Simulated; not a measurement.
# The valence band of GaSe as photoemission sees it, part 3 of 3

Aim: the valence spectrum of GaSe from He I to hard X-rays, and which orbitals make each feature.

DFT, PBEsol, plane-wave PAW, default files, scalar-relativistic (the session's first sound run).

So far. Step 2 (The base run): At this level the gap is 1.11 eV on the path. Step 4 (With LDA): At this level the gap is 0.98 eV on the path.

The database entry behind the starting cell differs from later determinations by our own check (a about 0.4 % short), so it need not match the best structure at ambient conditions.

## Step 6: Another try

In this try the input is made faulty on purpose, to show what that does.

This step: DFT, PBEsol, plane-wave PAW, default files, scalar-relativistic; changed: hamiltonian.hubbard = {"sites": [{"species": "Ga", "l": "p", "u_eff": 40.0}]}, scf.max_iter = 80.

Input file input.yaml:

```yaml
crystal:
  lattice:
    - [3.742, 0.0, 0.0]
    - [-1.871, 3.240667061, 0.0]
    - [0.0, 0.0, 15.919]
  atoms:
    - { symbol: Se, position: [0.6666666667, 0.3333333333, 0.4] }
    - { symbol: Se, position: [0.3333333333, 0.6666666667, 0.9] }
    - { symbol: Se, position: [0.6666666667, 0.3333333333, 0.1] }
    - { symbol: Se, position: [0.3333333333, 0.6666666667, 0.6] }
    - { symbol: Ga, position: [0.6666666667, 0.3333333333, 0.823] }
    - { symbol: Ga, position: [0.3333333333, 0.6666666667, 0.323] }
    - { symbol: Ga, position: [0.6666666667, 0.3333333333, 0.677] }
    - { symbol: Ga, position: [0.3333333333, 0.6666666667, 0.177] }
kpoints:
  mp_grid: { grid: [6, 6, 2] }
scf:
  occupations: { method: fermi_dirac, width: 0.02 }
  n_extra_bands: 20
  max_iter: 80
hamiltonian:
  xc: pbesol
  pseudopotentials: { kind: paw }
  hubbard: { sites: [{ species: Ga, l: p, u_eff: 40.0 }] }
output:
  forces: true
  stress: true
  dos:
    projected: true
    de: 0.05
    e_range: [-30, 12]
    nscf_kmesh: { grid: [12, 12, 4] }
```

On the command line:

```console
$ dft run input.yaml --threads 4 --pin off --max-ram 8192MiB --backend cpu --events-out ev --progress --plain --runs-dir out
```

Numbers of over 12 decimals in the logs are rounded to 6 here.

What it wrote:

```text
Se: projections on atomic orbitals take those of the free atom [Ar] 3d10 4s2 4p4, of charge +0.00 (hamiltonian.pseudopotentials.projection_atoms); the dataset's partial waves leave at most 2.3e-6 of an orbital's norm unspanned inside its sphere
Ga: projections on atomic orbitals take those of the free atom [Ar] 3d10 4s2 4p1, of charge +0.00 (hamiltonian.pseudopotentials.projection_atoms); the dataset's partial waves leave at most 1.1e-6 of an orbital's norm unspanned inside its sphere
[...]
Crystal: 8 atoms, lattice volume = 193.043 Å³
Basis set: ecut = 420 eV, 3797 PW (Γ), exchange–correlation on 54×54×216 points (8 copies of the dense FFT grid, shifted against one another)
Bands: 78, of which v1, the nominal top of the filled ones, is band 58 counted from 1 (57 counted from 0)
Symmetry: 24 space group operations
[...]
k-points: 14 of 72
[...]
SCF iter   1: F=—  HF=-36610.101815 eV  |F-HF|=—  |Δ(HF+E_count)|=         —  Δρ=6.44e-2  dr2=1.55e1  ethr=3.10e-3  ⟨swp⟩=7.9  Hψ=4973  notcnv=0  defer=82
[...]
SCF iter   9: F=-36610.095486 eV  HF=-36610.095486 eV  |F-HF|=7.76e-9  |Δ(HF+E_count)|=   1.55e-7  Δρ=3.23e-6  dr2=1.11e-8  ethr=8.62e-11  ⟨swp⟩=26.5  Hψ=10427  notcnv=0
SCF 1 converged in 9 iterations: F = -36610.095486 eV  dr2 = 1.11e-8
[...]
SCF converged after 9 iterations
Free energy (F): -36610.095486 eV
[...]
Internal energy: -36610.093956 eV  (E = F + TS)
E sigma→0 (E₀):  -36610.094721 eV
Entropy (-TS):   -0.001530 eV (-0.191 meV/atom)
Fermi energy:    9.883234 eV
[...]
--- Forces (eV/Å), atoms counted from 1 ---
  atom   1  Se     0.00000000     0.00000000     2.77519787
  atom   2  Se     0.00000000    -0.00000000     2.77519787
  atom   3  Se    -0.00000000     0.00000000    -2.77519787
  atom   4  Se    -0.00000000    -0.00000000    -2.77519787
  atom   5  Ga     0.00000000    -0.00000000     4.26680687
  atom   6  Ga     0.00000000     0.00000000     4.26680687
  atom   7  Ga    -0.00000000    -0.00000000    -4.26680687
  atom   8  Ga     0.00000000     0.00000000    -4.26680687
  max |Σ_I F_I| component: 8.88e-16 eV/Å
--- Stress (GPa, compression-positive) ---
       47.204835      -0.000000       0.000000
        0.000000      47.204835       0.000000
        0.000000       0.000000      40.566652
  P = ⅓ Tr σ = 44.9921 GPa (449.921 kbar)
--- Band table (eV; the first three rows and the last of 14) ---
  k-point 0: bands = [... 54 lower, 8.7702, 8.7702, 8.8702, 8.8702, 10.2398, 11.4107, 12.8922, 13.2869, ... 16 higher]
  k-point 1: bands = [... 54 lower, 8.8348, 8.8348, 8.8348, 8.8348, 10.9224, 10.9224, 13.0830, 13.0830, ... 16 higher]
  k-point 2: bands = [... 54 lower, 8.7514, 8.7776, 8.9027, 9.1807, 11.0036, 11.4248, 13.1708, 13.7857, ... 16 higher]
  k-point 13: bands = [... 54 lower, 7.9331, 7.9331, 10.0320, 10.0320, 11.2915, 11.2915, 15.1929, 15.1929, ... 16 higher]
Occupation matrices written to <dir>
```

Wall time 14 s (4 threads of Arm Neoverse V2, shared host); peak memory 1.1 GiB.

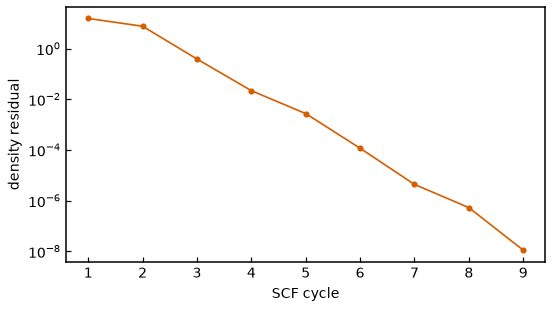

Residual by cycle in this run.

The run finished. A setting was moved off its sound value on purpose, so it serves as a test and not as the result.

The fault put into the input: an enormous or negative U (hamiltonian.hubbard).

The two runs compared:

| quantity | this run | sound run | difference |
| --- | --- | --- | --- |
| Fermi energy (eV) | 9.8832 | 7.8457 | 2.04 |
| pressure (GPa) | 44.992 | 0.12527 | 44.9 |
| share of occupied states in no projected shell (of the occupied states in the window) | 0.0143 | 0.0028 | 0.0115 |

One result that differs is the pressure, 45.0 GPa against 0.125 GPa.

## Step 7: Other settings

This step: DFT, PBEsol, plane-wave PAW, default files, scalar-relativistic; changed: scf.occupations.width = 0.3.

Other settings are tried.

Changes to input.yaml since step 6:

```diff
@@ -17,5 +17,4 @@
 scf:
-  occupations: { method: fermi_dirac, width: 0.02 }
+  occupations: { method: fermi_dirac, width: 0.3 }
   n_extra_bands: 20
-  max_iter: 80
 hamiltonian:
@@ -23,3 +22,2 @@
   pseudopotentials: { kind: paw }
-  hubbard: { sites: [{ species: Ga, l: p, u_eff: 40.0 }] }
 output:
```

What it wrote:

```text
[...]
Crystal: 8 atoms, lattice volume = 193.043 Å³
Basis set: ecut = 420 eV, 3797 PW (Γ), exchange–correlation on 54×54×216 points (8 copies of the dense FFT grid, shifted against one another)
Bands: 78, of which v1, the nominal top of the filled ones, is band 58 counted from 1 (57 counted from 0)
Symmetry: 24 space group operations
[...]
k-points: 14 of 72
[...]
SCF iter   1: F=—  HF=-36673.965641 eV  |F-HF|=—  |Δ(HF+E_count)|=         —  Δρ=2.99e-3  dr2=2.04e-2  ethr=1.77e-3  ⟨swp⟩=6.0  Hψ=4201  notcnv=0
[...]
SCF iter   7: F=-36673.959838 eV  HF=-36673.959838 eV  |F-HF|=1.72e-8  |Δ(HF+E_count)|=   1.15e-7  Δρ=4.24e-6  dr2=1.94e-8  ethr=8.62e-11  ⟨swp⟩=6.4  Hψ=4596  notcnv=0
SCF 1 converged in 7 iterations: F = -36673.959838 eV  dr2 = 1.94e-8
[...]
SCF converged after 7 iterations
Free energy (F): -36673.959838 eV
[...]
Internal energy: -36673.816069 eV  (E = F + TS)
E sigma→0 (E₀):  -36673.887953 eV
Entropy (-TS):   -0.143769 eV (-17.971 meV/atom)
Fermi energy:    7.660126 eV
[...]
--- Forces (eV/Å), atoms counted from 1 ---
  atom   1  Se     0.00000000     0.00000000    -0.40731791
  atom   2  Se    -0.00000000    -0.00000000    -0.40731791
  atom   3  Se    -0.00000000     0.00000000     0.40731791
  atom   4  Se     0.00000000    -0.00000000     0.40731791
  atom   5  Ga     0.00000000     0.00000000     1.24424268
  atom   6  Ga     0.00000000     0.00000000     1.24424268
  atom   7  Ga     0.00000000     0.00000000    -1.24424268
  atom   8  Ga     0.00000000     0.00000000    -1.24424268
  max |Σ_I F_I| component: 2.22e-16 eV/Å
--- Stress (GPa, compression-positive) ---
       -0.768584       0.000000       0.000000
        0.000000      -0.768584       0.000000
        0.000000       0.000000       1.976738
  P = ⅓ Tr σ = 0.1465 GPa (1.465 kbar)
--- Band table (eV; the first three rows and the last of 14) ---
  k-point 0: bands = [... 54 lower, 6.2370, 6.3797, 6.3797, 7.2839, 8.3986, 9.4469, 9.6965, 9.7743, ... 16 higher]
  k-point 1: bands = [... 54 lower, 6.3357, 6.3357, 6.3879, 6.3879, 9.0548, 9.0548, 9.7330, 9.7330, ... 16 higher]
  k-point 2: bands = [... 54 lower, 5.8432, 6.0288, 6.0393, 6.9720, 9.7216, 9.7645, 10.0742, 10.1194, ... 16 higher]
  k-point 13: bands = [... 54 lower, 4.5600, 4.5600, 5.3738, 5.3738, 8.8062, 8.8062, 9.8796, 9.8796, ... 16 higher]
```

Elapsed: 11 s, on 4 threads; peak memory 0.83 GiB.

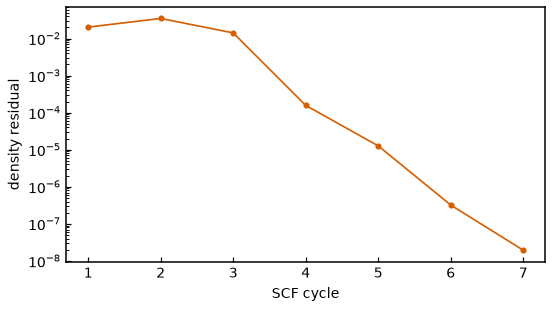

Residual by cycle in this run.

The run finished with changed settings (scf.occupations.width = 0.3); it serves as a test.

The two runs compared:

| quantity | this run | sound run | difference |
| --- | --- | --- | --- |
| free energy (eV) | -36673.96 | -36673.93 | -0.0308 |
| energy at zero smearing (eV) | -36673.89 | -36673.93 | 0.0410 |
| Fermi energy (eV) | 7.6601 | 7.8457 | -0.186 |
| pressure (GPa) | 0.14652 | 0.12527 | 0.0213 |
| gap on the k-mesh (eV) | 1.1148 | 1.1107 | 0.00402 |

One result that differs is the pressure, 0.147 GPa against 0.125 GPa.

## Step 8: Results

```json
{"least gap on the mesh and the path": "1.11 eV", "strongest listed peak within 13 eV of the zero, at 1486.7 eV": "12.5 eV binding, mostly Se 4s", "strongest listed peak within 13 eV of the zero, at 21.2 eV": "2.1 eV binding, mostly Se 4p", "PBEsol (24 s on 4 threads)": "gap 1.11 eV, highest Al Kα peak within 13 eV at 12.5 eV (Se 4s)", "spin–orbit (8.1 min on 4 threads)": "gap 1.08 eV, highest Al Kα peak within 13 eV at 12.8 eV (Se 4s)", "LDA (24 s on 4 threads)": "gap 0.98 eV, highest Al Kα peak within 13 eV at 2.1 eV (Se 4p)", "coarse-dos (4.9 s on 4 threads)": "gap 1.11 eV on a coarse mesh, an upper bound, highest Al Kα peak within 13 eV at 2.1 eV (Se 4p)"}
```

**Reading.** GaSe is an insulator or semiconductor at the base level (gap 1.11 eV), and its valence spectrum changes with photon energy as the shells' cross sections do. At 21.2 eV the valence spectrum has its highest listed peaks within 10.8 eV at 2.1 eV (Se 4p), 4.1 eV (Se 4p) and 6.1 eV (Se 4p). At 1486.7 eV the valence spectrum has its highest listed peaks within 13 eV at 2.1 eV (Se 4p), 4.1 eV (Se 4p), 7.1 eV (Ga 4s), 7.2 eV (Ga 4s) and 12.5 eV (Se 4s), and the deeper Ga 3d line at 14.9 eV is higher still (without the spin–orbit splitting that a measurement shows). The shell named is the one with most of the intensity, cross sections included, not always the one with most states there. In the main run, from 1486.7 eV towards hard X-rays the Se 4s share grows by 42 points, as its cross section falls more slowly with photon energy than those of the shells it gains on. With spin-orbit coupling on, the gap on the path moves from 1.11 to 1.08 eV. With LDA, the gap on the path moves from 1.11 to 0.98 eV. With coarser mesh for the DOS, the gap stays within 0.02 eV. At 21.2 eV the area is led by Se 4p (94 %), at 9251.7 eV by Se 4s (55 %), a shell that the model's window at 21.2 eV leaves out. These are Kohn–Sham levels; self-energy shifts and satellites are missing. Semilocal functionals underbind filled localised shells, so the Ga 3d peak should lie deeper in a measurement, and spin–orbit coupling splits d and f lines of heavy atoms. Each run has its own recipe for the spectra (widths, photon energies, in some runs the light), so peak heights and places can differ between runs for that reason too. Semilocal Kohn–Sham gaps are too small as a rule.

[Logs are printed without paths, hosts, clocks, repeated set-up lines and the standing remarks that a program may print on its own settings, such as how far it seeks lower states.]

[Hosts, paths, dates, database ids (printed as entryN), source tags and the programs' standing remarks are cut or masked in the printed files.]

[Maps of the electrostatic potential energy from the program leave out the sawtooth potential of an applied field or a dipole correction, so their vacuum need not be flat; work functions include it.]

[Peak lists hold at most the 14 tallest peaks of each spectrum; further lines can be left out.]
